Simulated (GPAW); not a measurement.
**CdTe: convergence and level of theory in optics**

How far do the settings move the optical read-outs of CdTe? The cell comes from an older database entry, whose edges can differ from later determinations, mostly by under a per cent.

Method: DFT, LDA, plane-wave PAW (GPAW data sets), scalar-relativistic, RPA, optical limit, in GPAW 26.7.0.

The database entry behind the starting cell differs from later determinations by our own check (an axis about 1.1 % short against later determinations), so it need not match the best structure at ambient conditions.

## Step 1: Set-up

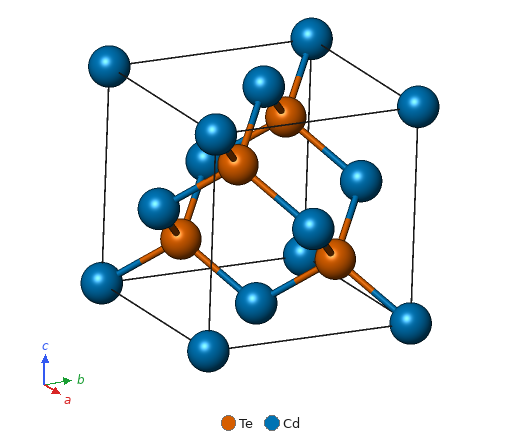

The starting structure, seen slightly off an axis (tellurium orange, cadmium blue). This picture shows the conventional cell, with its axes. Bonds to atoms that aren't drawn are left out. Some periodic images of atoms are drawn too.

## Step 2: Ground state

First the ground state: is it a metal or has it a gap?

This step: DFT, LDA, plane-wave PAW (GPAW data sets), scalar-relativistic, ground state (GPAW 26.7.0).

Contents of gs.py:

```python
from ase import Atoms
from ase.dft.bandgap import bandgap
from gpaw import GPAW, PW, FermiDirac

atoms = Atoms(['Te', 'Cd'],
              cell=[[0.00000000, 3.20500000, 3.20500000],
                    [3.20500000, 0.00000000, 3.20500000],
                    [3.20500000, 3.20500000, 0.00000000]],
              scaled_positions=[[0.75000000, 0.75000000, 0.75000000],
                                [0.00000000, 0.00000000, 0.00000000]],
              pbc=[True, True, True])
atoms.calc = GPAW(mode=PW(450), xc='LDA', kpts={'size': (6, 6, 6), 'gamma': True},
                  occupations=FermiDirac(0.05), maxiter=150, txt='gs.txt')
print('energy (eV)', atoms.get_potential_energy())
print('Fermi level (eV)', atoms.calc.get_fermi_level())
print('valence electrons', atoms.calc.get_number_of_electrons())
print('gap (eV)', bandgap(atoms.calc, output=None)[0])
print('direct gap (eV)', bandgap(atoms.calc, direct=True, output=None)[0])
atoms.calc.write('gs.gpw')
```

Command:

```console
> OMP_NUM_THREADS=1 python gs.py
```

Numbers of over 12 decimals in the logs are rounded to 6 here.

Output:

```text
__  _  _
 | _ |_)|_||  |
 |__||  | ||/\| - 26.7.0

Versions:
  Python: 3.12.14
  ASE:    3.29.0
  Numpy:  2.5.5
  Scipy:  1.18.1
  Libxc:  7.0.0

Input parameters:
  mode=PW(ecut=450.000000),
  kpts=MonkhorstPack(size=(6, 6, 6), gamma=True),
  maxiter=150,
  occupations=Occupations(name='fermi-dirac', width=0.05, fixmagmom=False),
  xc=XC(name='LDA')

Diagonalizing LCAO Hamiltonian
Converting LCAO to pw mode

[...]
|          1 |        -4.573 |     2.000 |
|          2 |        -4.573 |     2.000 |
[...]
|         11 |         8.267 |     0.000 |
|         12 |         8.267 |     0.000 |

Gap: 0.608 eV
Transition (v -> c):
  (s=0, k=0, n=8, [0.00, 0.00, 0.00]) -> (s=0, k=0, n=9, [0.00, 0.00, 0.00])
No difference between direct/indirect transitions

--- standard output ---
energy (eV) -6.296812
Fermi level (eV) 4.109931
valence electrons 18.0
gap (eV) 0.608016
direct gap (eV) 0.608016
[key lines of the parts left out:]
Converged in 8 steps
Free energy:      -6.296825
dipole moment: (-16.657093, -16.657093, -16.657093)  # |e|*Ang
```

The job ended after 5.4 s (1 thread of Arm Neoverse V2, shared host; peak memory 0.14 GiB).

This step gave:

```
energy                 : -6.297 eV
Fermi energy           : 4.110 eV
gap on the k-mesh      : 0.6080 eV
direct gap on the mesh : 0.6080 eV
electrons              : 18
```

There is a gap, 0.61 eV on this mesh (points off the mesh can give less), so no carriers' term is needed.

## Step 3: Bands for the response

At the fixed density, many empty bands are solved on the mesh of the response, since the spectrum sums over them.

This step: DFT, LDA, plane-wave PAW (GPAW data sets), scalar-relativistic, bands at fixed density (GPAW 26.7.0).

Contents of nscf.py:

```python
from ase.dft.bandgap import bandgap
from gpaw import GPAW, FermiDirac

calc = GPAW('gs.gpw').fixed_density(kpts={'size': (12, 12, 12), 'gamma': True}, nbands=48, convergence={'bands': 42},
                                    occupations=FermiDirac(0.001), txt='nscf.txt')
print('gap (eV)', bandgap(calc, output=None)[0])
print('direct gap (eV)', bandgap(calc, direct=True, output=None)[0])
print('top band over the Fermi level (eV)', min(calc.get_eigenvalues(kpt=k)[41] for k in range(len(calc.get_ibz_k_points()))) - calc.get_fermi_level())
calc.write('full.gpw', mode='all')
```

Command:

```console
> OMP_NUM_THREADS=1 python nscf.py
```

Output:

```text
Diagonalizing LCAO Hamiltonian
Converting LCAO to pw mode
convergence criteria:
- Maximum integral of absolute [eigenst]ate change: 4e-08 eV^2 / valence electron
maximum number of iterations: 150

SCF iterations
|iter     |      energy | eigst |  dens |
|iter:   1||             | +3.67 |       |
|iter:   2||             | +2.31 |       |
|iter:   3||             | +1.36 |       |
[...]
|iter:  13||             | -6.40 |       |
|iter:  14||             | -7.02 |       |
|iter:  15||             | -7.50c|       |
SCF steps: 15
  __  _  _
 | _ |_)|_||  |
 |__||  | ||/\| - 26.7.0

Versions:
  Python: 3.12.14
  ASE:    3.29.0
  Numpy:  2.5.5
  Scipy:  1.18.1
  Libxc:  7.0.0

Input parameters:
  mode=PW(ecut=450.000000),
  convergence={'bands': 42},
  gpts=array([24, 24, 24]),
  kpts=MonkhorstPack(size=(12, 12, 12), gamma=True),
  maxiter=150,
  nbands=48,
  occupations=Occupations(name='fermi-dirac', width=0.001, fixmagmom=False),
  parallel={},
  xc=XC(name='LDA')

--- standard output ---
gap (eV) 0.608016
direct gap (eV) 0.608016
top band over the Fermi level (eV) 29.976780
```

Wall time 2 min (1 thread); peak memory 0.25 GiB.

## Step 4: Dielectric function, RPA

Transitions between filled and empty bands, summed over the zone, give the optical response, so mesh, band count and broadening shape it.

The induced potential is part of this response.

This step: DFT, LDA, plane-wave PAW (GPAW data sets), scalar-relativistic, RPA, optical limit (GPAW 26.7.0).

Contents of df.py:

```python
from gpaw.response.df import DielectricFunction

df = DielectricFunction('full.gpw', frequencies={'type': 'nonlinear', 'domega0': 0.03, 'omega2': 8},
                        ecut=50,
                        eta=0.15,
                        nbands=42,
                        txt='df.txt')
for direction in ['x']:
    df.get_dielectric_function(xc='RPA', direction=direction, filename=f'df_{direction}.csv')
```

Command:

```console
> OMP_NUM_THREADS=1 python df.py
```

Output:

```text
Using integrator: PointIntegrator
NonLinearFrequencyDescriptor(from 0.000 to 44.848 eV, 451 points)
Nonperiodic BCs:  [False False False]
Using integrator: PointIntegrator
NonLinearFrequencyDescriptor(from 0.000 to 44.848 eV, 451 points)
Nonperiodic BCs:  [False False False]

Calculating chi0 body with:
    Ground state adapter containing:
    Number of spins: 1
    Number of kpoints: 1728
    Number of irreducible kpoints: 72
    Number of completely occupied states: 9
    Number of partially occupied states: 9

    Linear response parametrization:
    q_c: [0.0, 0.0, 0.0]
[...]
Calculating chi0 optical extensions with:
    Ground state adapter containing:
    Number of spins: 1
    Number of kpoints: 1728
    Number of irreducible kpoints: 72
    Number of completely occupied states: 9
    Number of partially occupied states: 9

    Linear response parametrization:
    Number of frequency points: 451
    Planewave cutoff: 50.0
    Number of bands: 42
    Number of planewaves: 59
    Broadening (eta): 0.15
Integrating chi0 head and wings.

Symmetries of q_c:
    Direct symmetries (Uq -> q): 24
    Indirect symmetries (TUq -> q): 24
In total 48 allowed symmetries.

72 groups of equivalent kpoints. 95.833333% reduction.

Integral kind: spectral function wings
```

It took 14 s on 1 thread; peak memory 0.3 GiB.

This step gave:

- electronic dielectric constant ε∞, mean over x, y and z (by symmetry where fewer were run): 9.562
- centre of weight of the strongest loss peak in the window: 14.13 eV

The Im ε, E ∥ x has structure finer than the step of the table below, so its rows give means over 2 eV, whole bins alone (the curve runs from 0 to 29.9 eV). Peaks (eV: height): 0.6: 2.69, 3.0: 8.28, 4.4: 13.2, 6.0: 7.01.

Sum at mesh points, not converged in k; values under the direct gap are tails of Lorentzian lines. The Im ε, E ∥ x by photon energy; means over each step:

```
photon energy (eV)  Im ε, E ∥ x
                 2         4.14
                 4         8.44
                 6         5.55
                 8         2.35
                10         1.14
                12        0.774
                14        0.601
                16        0.425
                18        0.358
                20        0.357
                22        0.296
                24        0.250
                26        0.232
                28        0.216
```

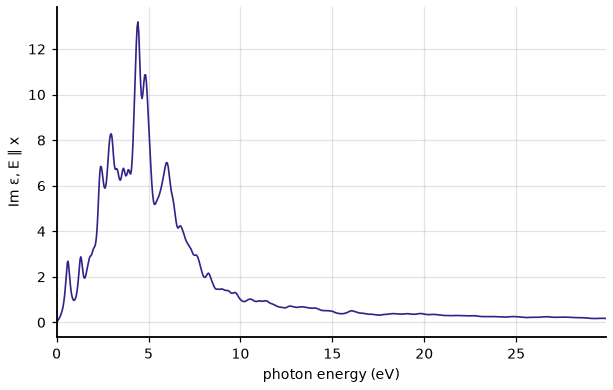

Im ε, E ∥ x, plotted against photon energy.

## Step 5: Bootstrap kernel with scissors of 1 eV

A long-range kernel whose strength is iterated with ε.

This step: DFT, LDA, plane-wave PAW (GPAW data sets), scalar-relativistic, linear-response TDDFT with the bootstrap kernel, optical limit (GPAW 26.7.0).

Changes to df.py since step 4:

```diff
@@ -6,4 +6,5 @@
                         nbands=42,
+                        eshift=1,
                         txt='df.txt')
 for direction in ['x']:
-    df.get_dielectric_function(xc='RPA', direction=direction, filename=f'df_{direction}.csv')
+    df.get_dielectric_function(xc='Bootstrap', direction=direction, filename=f'df_{direction}.csv')
```

Command:

```console
> OMP_NUM_THREADS=1 python df.py
```

Output:

```text
Using integrator: PointIntegrator
NonLinearFrequencyDescriptor(from 0.000 to 44.848 eV, 451 points)
Nonperiodic BCs:  [False False False]
Using integrator: PointIntegrator
NonLinearFrequencyDescriptor(from 0.000 to 44.848 eV, 451 points)
Nonperiodic BCs:  [False False False]

Calculating chi0 body with:
    Ground state adapter containing:
    Number of spins: 1
    Number of kpoints: 1728
    Number of irreducible kpoints: 72
    Number of completely occupied states: 9
    Number of partially occupied states: 9

    Linear response parametrization:
    q_c: [0.0, 0.0, 0.0]
[...]
Calculating chi0 optical extensions with:
    Ground state adapter containing:
    Number of spins: 1
    Number of kpoints: 1728
    Number of irreducible kpoints: 72
    Number of completely occupied states: 9
    Number of partially occupied states: 9

    Linear response parametrization:
    Number of frequency points: 451
    Planewave cutoff: 50.0
    Number of bands: 42
    Number of planewaves: 59
    Broadening (eta): 0.15
Integrating chi0 head and wings.

Symmetries of q_c:
    Direct symmetries (Uq -> q): 24
    Indirect symmetries (TUq -> q): 24
In total 48 allowed symmetries.

72 groups of equivalent kpoints. 95.833333% reduction.

Integral kind: spectral function wings
```

The job ended after 14 s (1 thread; peak memory 0.3 GiB).

This step gave:

* electronic dielectric constant ε∞, mean over x, y and z (by symmetry where fewer were run): 8.050
* main peak of Im epsilon, first axis: 5.362 eV
* centre of weight of the strongest loss peak in the window: 15.58 eV

The Im ε has structure finer than the step of the table below, so its rows give means over 2 eV, whole bins alone (the curve runs from 0 to 29.9 eV). Peaks (eV: height): base run 0.6: 2.69, 3.0: 8.28, 4.4: 13.2, 6.0: 7.01; bootstrap kernel with scissors of 1 eV 1.6: 3.59, 3.9: 10.1, 5.4: 14.3, 7.0: 6.57.

The runs together. Table of Im ε by photon energy; means over each step:

```
photon energy (eV)  base run  bootstrap kernel with scissors of 1 eV
                 2      4.14                                    2.40
                 4      8.44                                    7.86
                 6      5.55                                    8.22
                 8      2.35                                    3.59
                10      1.14                                    1.45
                12     0.774                                   0.892
                14     0.601                                   0.657
                16     0.425                                   0.480
                18     0.358                                   0.384
                20     0.357                                   0.375
                22     0.296                                   0.323
                24     0.250                                   0.274
                26     0.232                                   0.239
                28     0.216                                   0.233
```

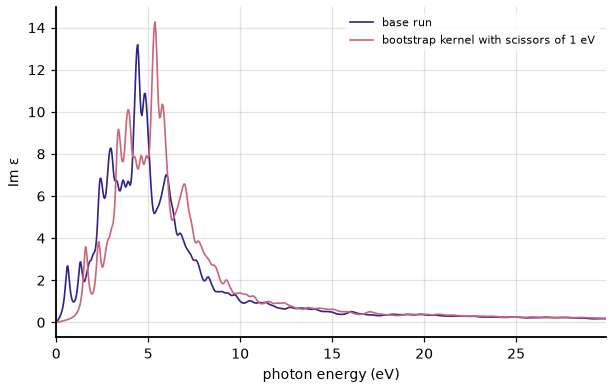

Im ε against photon energy.

ε∞ goes from 9.56 to 8.05 and the centre of weight of the strongest loss peak goes from 14.1 to 15.6 eV, at about the same cost with the bands' step included (this step alone took 14 s, against 14 s). Kernel and scissors change together here, so their effects are mixed.

## Step 6: Broadening, 0.5 eV

The broadening is typed; it stands in for lifetimes and for the finite mesh, and it sets peak heights.

This step: DFT, LDA, plane-wave PAW (GPAW data sets), scalar-relativistic, RPA, optical limit (GPAW 26.7.0).

Contents of df.py:

```python
from gpaw.response.df import DielectricFunction

df = DielectricFunction('full.gpw', frequencies={'type': 'nonlinear', 'domega0': 0.03, 'omega2': 8},
                        ecut=50,
                        eta=0.5,
                        nbands=42,
                        txt='df.txt')
for direction in ['x']:
    df.get_dielectric_function(xc='RPA', direction=direction, filename=f'df_{direction}.csv')
```

Command:

```console
> OMP_NUM_THREADS=1 python df.py
```

Output:

```text
Using integrator: PointIntegrator
NonLinearFrequencyDescriptor(from 0.000 to 44.848 eV, 451 points)
Nonperiodic BCs:  [False False False]
Using integrator: PointIntegrator
NonLinearFrequencyDescriptor(from 0.000 to 44.848 eV, 451 points)
Nonperiodic BCs:  [False False False]

Calculating chi0 body with:
    Ground state adapter containing:
    Number of spins: 1
    Number of kpoints: 1728
    Number of irreducible kpoints: 72
    Number of completely occupied states: 9
    Number of partially occupied states: 9

    Linear response parametrization:
    q_c: [0.0, 0.0, 0.0]
[...]
Calculating chi0 optical extensions with:
    Ground state adapter containing:
    Number of spins: 1
    Number of kpoints: 1728
    Number of irreducible kpoints: 72
    Number of completely occupied states: 9
    Number of partially occupied states: 9

    Linear response parametrization:
    Number of frequency points: 451
    Planewave cutoff: 50.0
    Number of bands: 42
    Number of planewaves: 59
    Broadening (eta): 0.5
Integrating chi0 head and wings.

Symmetries of q_c:
    Direct symmetries (Uq -> q): 24
    Indirect symmetries (TUq -> q): 24
In total 48 allowed symmetries.

72 groups of equivalent kpoints. 95.833333% reduction.

Integral kind: spectral function wings
```

Wall time 15 s (1 thread); peak memory 0.3 GiB.

This step gave:

```
electronic dielectric constant ε∞, mean over x, y and z (by symmetry where fewer were run) : 8.931
centre of weight of the strongest loss peak in the window                                  : 14.34 eV
```

The Im ε has structure finer than the step of the table below, so its rows give means over 2 eV, whole bins alone (the curve runs from 0 to 29.9 eV). Peaks (eV: height): base run 0.6: 2.69, 3.0: 8.28, 4.4: 13.2, 6.0: 7.01; broadening, 0.5 eV 4.5: 8.43.

The runs together. Im ε against photon energy; means over each step:

```
photon energy (eV)  base run  broadening, 0.5 eV
                 2      4.14                3.77
                 4      8.44                7.20
                 6      5.55                5.37
                 8      2.35                2.48
                10      1.14                1.24
                12     0.774               0.829
                14     0.601               0.623
                16     0.425               0.456
                18     0.358               0.381
                20     0.357               0.360
                22     0.296               0.303
                24     0.250               0.259
                26     0.232               0.236
                28     0.216               0.215
```

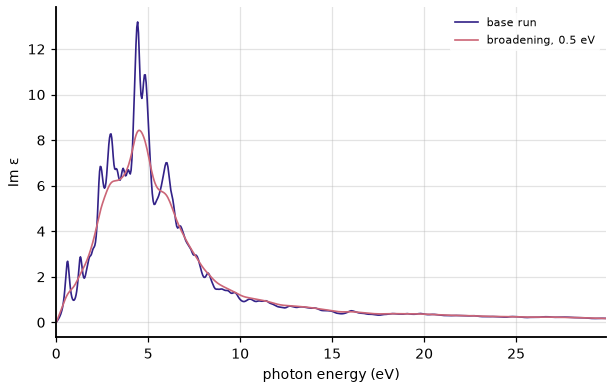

Im ε, plotted against photon energy.

ε∞ goes from 9.56 to 8.93 and the centre of weight of the strongest loss peak goes from 14.1 to 14.3 eV, at about the same cost with the bands' step included (this step alone took 15 s, against 14 s).

[end of part 1 of 2]

[Machine, clock and banner lines and Python warnings are left out of the logs.]

[Logs are printed without paths, hosts, clocks, repeated set-up lines and the standing remarks that a program may print on its own settings, such as how far it seeks lower states.]

[Hosts, paths, dates, database ids (printed as entryN), source tags and the programs' standing remarks are cut or masked in the printed files.]
